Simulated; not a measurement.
# MoSe₂: electron bands, by element

Three layers of MoSe₂, with a = 3.288 Å in the plane. A PBE calculation with spin–orbit coupling by the program (a plane-wave cutoff of 420 eV and 18 × 18 × 1 k-points). The size of the dots shows how much of each state lies on each element, as shares of the weight projected on atoms.

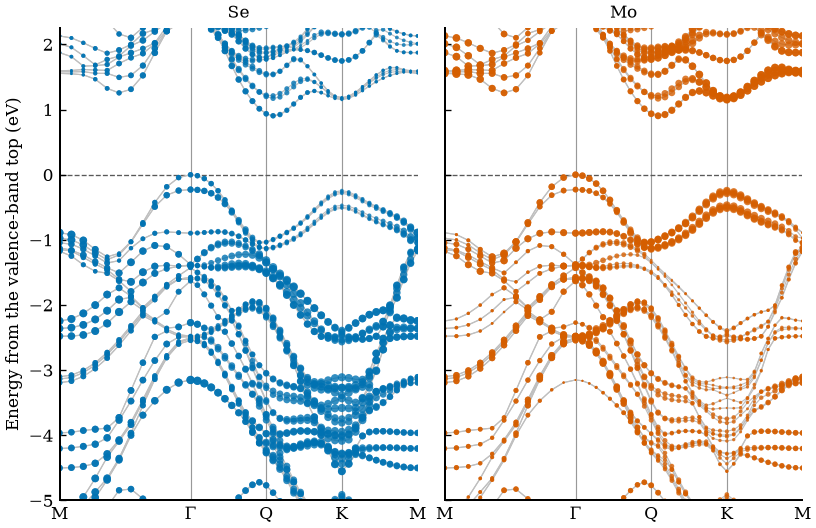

At the valence-band top, at Γ, 60 % of the weight lies on Mo and 40 % on Se. At the conduction-band bottom, between Q and K (about 9 % of the way from Q), 61 % of the weight lies on Mo and 39 % on Se. Along this path the valence-band top lies at Γ and the conduction-band bottom between Q and K (about 9 % of the way from Q). The gap between them is 0.90 eV and indirect; the smallest vertical gap is 1.40 eV, at K. Gaps from PBE tend to fall short of measured ones, often by a third or more.

Cost of the run (SCF and bands, PBE+D3(BJ), spin-orbit, MoSe2, 9 atoms, k-mesh 18×18×1, cutoff 420 eV): 12 min of wall time on 4 threads of Intel Xeon at 2.50GHz (Skylake/Cascade Lake), shared host.
